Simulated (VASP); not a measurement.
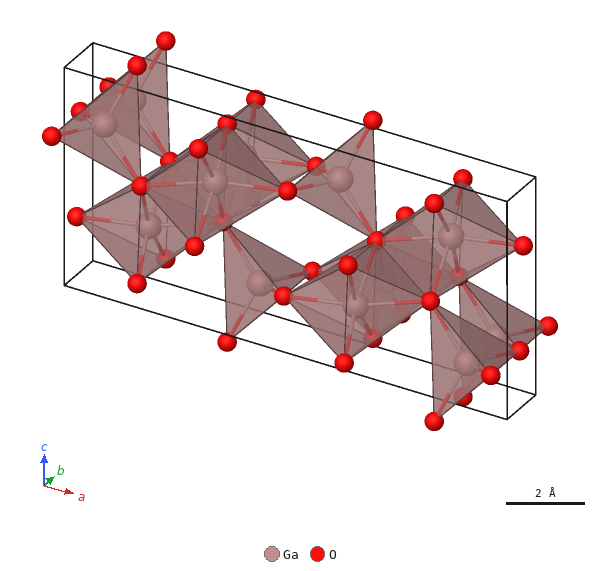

Fig. 1: The structure as given in the input (polyhedral view of the cell 2 times as large as that of the calculation, set on its symmetry axes, seen slightly off an axis; polyhedra are completed across the faces of the cell).

Run report: Ga2O3, single-point calculation (part 1 of 2)

- system: Ga2O3 (10 atoms in the cell)
- method: Kohn-Sham DFT of a periodic cell, PBE, VASP PAW PBE potentials, recommended, no spin polarisation (VASP 6.6.1)

The structure derives from an entry of the Crystallography Open Database. It belongs to a series of runs on one base structure; here: grid = ENCUT=340 k=7x7x4 ISMEAR=0 SIGMA=0.05 PREC=Accurate EDIFF=1e-07 LREAL=False ADDGRID=False LASPH=True.

**INCAR**
```
PREC = Accurate
ENCUT = 340
EDIFF = 1E-7
ISMEAR = 0
SIGMA = 0.05
LREAL = False
LASPH = True
NELM = 100
ALGO = Normal
ISIF = 2
LWAVE = False
LCHARG = False
GGA = PE
NBANDS = 55
ADDGRID = False
```

**KPOINTS**
```
Automatic mesh
0
Gamma
  7 7 4
```

**POSCAR**
```
Ga2O3
1.0
    6.1070000000     -1.5185500000      0.0000000000
    6.1070000000      1.5185500000      0.0000000000
   -1.3859888959      0.0000000000      5.6300087380
Ga O
4 6
Direct
    0.3413400000      0.3413400000      0.6859800000
    0.6586600000      0.6586600000      0.3140200000
    0.9095000000      0.9095000000      0.2054000000
    0.0905000000      0.0905000000      0.7946000000
    0.5041000000      0.5041000000      0.7434000000
    0.4959000000      0.4959000000      0.2566000000
    0.8267000000      0.8267000000      0.4368000000
    0.1733000000      0.1733000000      0.5632000000
    0.8355000000      0.8355000000      0.8902000000
    0.1645000000      0.1645000000      0.1098000000
```

Run as:
```bash
cat potpaw_PBE.64/Ga_d/POTCAR potpaw_PBE.64/O/POTCAR > POTCAR
mpirun -np 1 vasp_std > vasp.out
```

**OSZICAR**
```
N       E                     dE             d eps       ncg     rms          rms(c)
DAV:   1     0.100517757824E+04    0.10052E+04   -0.30783E+04  7814   0.230E+03
DAV:   2     0.126383283429E+03   -0.87879E+03   -0.82658E+03  7120   0.657E+02
DAV:   3    -0.549690078404E+02   -0.18135E+03   -0.17707E+03  7420   0.212E+02
DAV:   4    -0.680346005648E+02   -0.13066E+02   -0.12954E+02  8889   0.637E+01
DAV:   5    -0.683321469307E+02   -0.29755E+00   -0.29706E+00  7788   0.968E+00    0.165E+01
DAV:   6    -0.598726989462E+02    0.84594E+01   -0.24932E+01 12347   0.574E+01    0.514E+00
DAV:   7    -0.599723780090E+02   -0.99679E-01   -0.29957E+00  7351   0.880E+00    0.362E+00
DAV:   8    -0.599409861637E+02    0.31392E-01   -0.49994E-01  9902   0.807E+00    0.128E+00
DAV:   9    -0.599056405913E+02    0.35346E-01   -0.14892E-01  9972   0.553E+00    0.209E-01
DAV:  10    -0.599073705339E+02   -0.17299E-02   -0.21365E-02  9322   0.112E+00    0.172E-01
DAV:  11    -0.599076405247E+02   -0.26999E-03   -0.28598E-03  7563   0.553E-01    0.785E-02
DAV:  12    -0.599077252807E+02   -0.84756E-04   -0.71913E-04  9739   0.439E-01    0.159E-02
DAV:  13    -0.599077379252E+02   -0.12644E-04   -0.11483E-04 10326   0.972E-02    0.989E-03
DAV:  14    -0.599077382584E+02   -0.33318E-06   -0.35228E-05 10196   0.509E-02    0.764E-03
DAV:  15    -0.599077374769E+02    0.78145E-06   -0.49482E-06  9686   0.227E-02    0.229E-03
DAV:  16    -0.599077373621E+02    0.11483E-06   -0.11588E-06  7388   0.102E-02    0.929E-04
DAV:  17    -0.599077372604E+02    0.10171E-06   -0.11289E-07  5029   0.547E-03    0.273E-04
DAV:  18    -0.599077372730E+02   -0.12671E-07   -0.64846E-08  4420   0.213E-03
   1 F= -.59907737E+02 E0= -.59907737E+02  d E =-.551657E-12
```

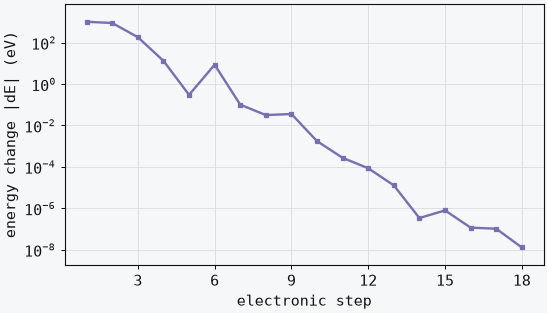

Fig. 2: Convergence of the self-consistent field: energy change |dE| against the electronic step. It takes 18 electronic steps. The density is held fixed in the first few steps, and dE rises again when its update begins.

**Parts of OUTCAR**
```
PREC = Accurate
   ENCUT = 340
   EDIFF = 1E-7
   ISMEAR = 0
   LREAL = False
   LASPH = True
   NELM = 100
   ISIF = 2
   GGA = PE

 Found     60 irreducible k-points:

 Following reciprocal coordinates:
            Coordinates               Weight
  0.000000  0.000000  0.000000      1.000000
  0.142857  0.000000  0.000000      4.000000
  0.285714  0.000000  0.000000      4.000000
  0.428571  0.000000  0.000000      4.000000
  0.142857  0.142857  0.000000      2.000000
  0.285714  0.142857  0.000000      4.000000
   k-points           NKPTS =     60   k-points in BZ     NKDIM =     60   number of bands    NBANDS=     55
   number of dos      NEDOS =    301   number of ions     NIONS =     10
   total plane-waves  NPLWV =  57600
   dimension x,y,z NGX =    40 NGY =   40 NGZ =   36
   dimension x,y,z NGXF=    80 NGYF=   80 NGZF=   72
   ions per type =               4   6
   NGX,Y,Z   is equivalent  to a cutoff of  10.57, 10.57, 10.32 a.u.
   NGXF,Y,Z  is equivalent  to a cutoff of  21.13, 21.13, 20.64 a.u.
 SYSTEM =  unknown system
   PREC   = accura    normal or accurate (medium, high low for compatibility)
   ISTART =      0    job   : 0-new  1-cont  2-samecut
   ICHARG =      2    charge: 1-file 2-atom 10-const
   ISPIN  =      1    spin polarized calculation?
   LNONCOLLINEAR =      F non collinear calculations
   LSORBIT =      F    spin-orbit coupling
   LASPH  =      T    aspherical Exc in radial PAW
   ENCUT  =  340.0 eV  24.99 Ry    5.00 a.u.   9.46  9.46  8.72*2*pi/ulx,y,z
   NELM   =    100;   NELMIN=  2; NELMDL= -5     # of ELM steps
   EDIFF  = 0.1E-06   stopping-criterion for ELM
   LREAL  =      F    real-space projection
   EDIFFG = 0.1E-05   stopping-criterion for IOM
   NSW    =      0    number of steps for IOM
   IBRION =     -1    ionic relax: 0-MD 1-quasi-New 2-CG
   NFREE  =      0    steps in history (QN), initial steepest desc. (CG)
   ISIF   =      2    stress and relaxation
   ISYM   =      2    0-nonsym 1-usesym 2-fastsym
   POTIM  = 0.5000    time-step for ionic-motion
   TEBEG  =    0.0;   TEEND  =   0.0 temperature during run
   PSTRESS=    0.0 pullay stress
   NELECT =      88.0000    total number of electrons
   NUPDOWN=      -1.0000    fix difference up-down
   EMIN   =  10.00;   EMAX   =-10.00  energy-range for DOS
   EFERMI =   0.00;   METHOD = LEGACY
   ISMEAR =     0;   SIGMA  =   0.05  broadening in eV -4-tet -1-fermi 0-gaus
   EFERMI_NEDOS =   21; number of points for ismear=-14 and -15
   IALGO  =     38    algorithm
   IMIX   =      4    mixing-type and parameters
     AMIX     =   0.40;   BMIX     =  1.00
     AMIX_MAG =   1.60;   BMIX_MAG =  1.00
  volume/ion in A,a.u.               =      10.44        70.47
  Fermi-wavevector in a.u.,A,eV,Ry     =   1.546335  2.922150 32.533613  2.391153
  Thomas-Fermi vector in A             =   2.651586
   LORBIT       =      0    0 simple, 1 ext, 2 COOP (PROOUT), +10 PAW based schemes
   GGA     = PE    functional components
   LHFCALC =     F    Hartree Fock is set to
   AEXX    =    0.0000 exact exchange contribution
   IVDW    =     0    specifies the selected vdW correction
   LEPSILON=     F    determine dielectric tensor
   LRPA    =     F    only Hartree local field effects (RPA)
 non-spin polarized calculation
 Gauss-broadening in eV      SIGMA  =   0.05
  energy-cutoff  :      340.00
  volume of cell :      104.42
 maximum number of plane-waves:      1512
 NGX is ok and might be reduce to    40
   NGX = 19   NGY = 19   NGZ = 17

 number of electron      88.0000001 magnetization

 Free energy of the ion-electron system (eV)
  ---------------------------------------------------
  ext. energy  EPLUGINS =         0.00000000
  ---------------------------------------------------
  free energy    TOTEN  =       -59.90773727 eV

  energy without entropy =      -59.90773727  energy(sigma->0) =      -59.90773727

 E-fermi :   4.0983     XC(G=0): -11.6366     alpha+bet :-12.7042

 val. band max:        3.8735476458   @ k =  -0.4286   0.4286   0.5000
 cond. band min:       6.2832710534   @ k =   0.0000   0.0000   0.0000
 fundamental gap:      2.4097234076
 Fermi energy:         4.0982729024

 k-point     1 :       0.0000    0.0000    0.0000
  band No.  band energies     occupation
      1     -15.1102      2.00000
      2     -13.9453      2.00000
      3     -13.9113      2.00000
      4     -13.7913      2.00000
      5     -13.3220      2.00000
      6     -13.3046      2.00000
      7      -8.9383      2.00000
      8      -8.9083      2.00000
      9      -8.9029      2.00000
     10      -8.8497      2.00000
     11      -8.7197      2.00000
     12      -8.7106      2.00000
     13      -8.7035      2.00000
     14      -8.6929      2.00000
     15      -8.6403      2.00000
     16      -8.5044      2.00000
     17      -8.4961      2.00000
     18      -8.4890      2.00000
     19      -8.4633      2.00000
     20      -8.4524      2.00000
     21      -8.4301      2.00000
     22      -8.4175      2.00000
     23      -8.3592      2.00000
     24      -8.2858      2.00000
     25      -8.1360      2.00000
     26      -8.0963      2.00000
     27      -3.1452      2.00000
     28      -2.0579      2.00000
     29      -0.8835      2.00000
     30      -0.3059      2.00000
     31       0.3389      2.00000
     32       1.1860      2.00000
     33       1.2727      2.00000
     34       1.6569      2.00000
     35       1.8869      2.00000
     36       1.9638      2.00000
     37       2.2362      2.00000
     38       2.2775      2.00000
     39       2.8949      2.00000
     40       3.1896      2.00000
     41       3.1987      2.00000
     42       3.4035      2.00000
     43       3.5714      2.00000
     44       3.8448      2.00000
     45       6.2833      0.00000
     46       9.6222      0.00000
     47      10.6594      0.00000
     48      10.6843      0.00000
     49      11.7099      0.00000
     50      12.6681      0.00000
     51      13.3439      0.00000
     52      13.4006      0.00000
     53      15.2350      0.00000
     54      16.3043      0.00000
     55      16.6281      0.00000

 k-point     2 :       0.1429    0.0000    0.0000
  band No.  band energies     occupation
      1     -14.9527      2.00000
      2     -13.9124      2.00000
      3     -13.8831      2.00000
      4     -13.6899      2.00000
      5     -13.3255      2.00000
      6     -13.3048      2.00000
      7      -8.9226      2.00000
      8      -8.8979      2.00000
      9      -8.8526      2.00000
     10      -8.8048      2.00000
     11      -8.7553      2.00000
     12      -8.7386      2.00000
     13      -8.6698      2.00000
     14      -8.6528      2.00000
     15      -8.6110      2.00000
     16      -8.5763      2.00000
     17      -8.5493      2.00000
     18      -8.4925      2.00000
     19      -8.4592      2.00000
     20      -8.4145      2.00000
     21      -8.4123      2.00000
     22      -8.3197      2.00000
     23      -8.2967      2.00000
     24      -8.2126      2.00000
     25      -8.1697      2.00000
     26      -7.9642      2.00000
     27      -3.0477      2.00000
     28      -2.0471      2.00000
     29      -1.3436      2.00000
     30      -0.4027      2.00000
     31       0.1628      2.00000
     32       0.8956      2.00000
     33       1.2449      2.00000
     34       1.3229      2.00000
     35       1.6836      2.00000
     36       1.8303      2.00000
     37       2.0486      2.00000
     38       2.2153      2.00000
     39       2.3560      2.00000
     40       2.7750      2.00000
     41       2.9469      2.00000
     42       3.2823      2.00000
     43       3.4755      2.00000
     44       3.8395      2.00000
     45       7.3320      0.00000
     46       9.9548      0.00000
     47      10.9369      0.00000
     48      11.3360      0.00000
     49      12.3263      0.00000
     50      12.5989      0.00000
     51      13.4170      0.00000
     52      13.9096      0.00000
     53      15.0160      0.00000
     54      15.2858      0.00000
     55      15.4514      0.00000
```
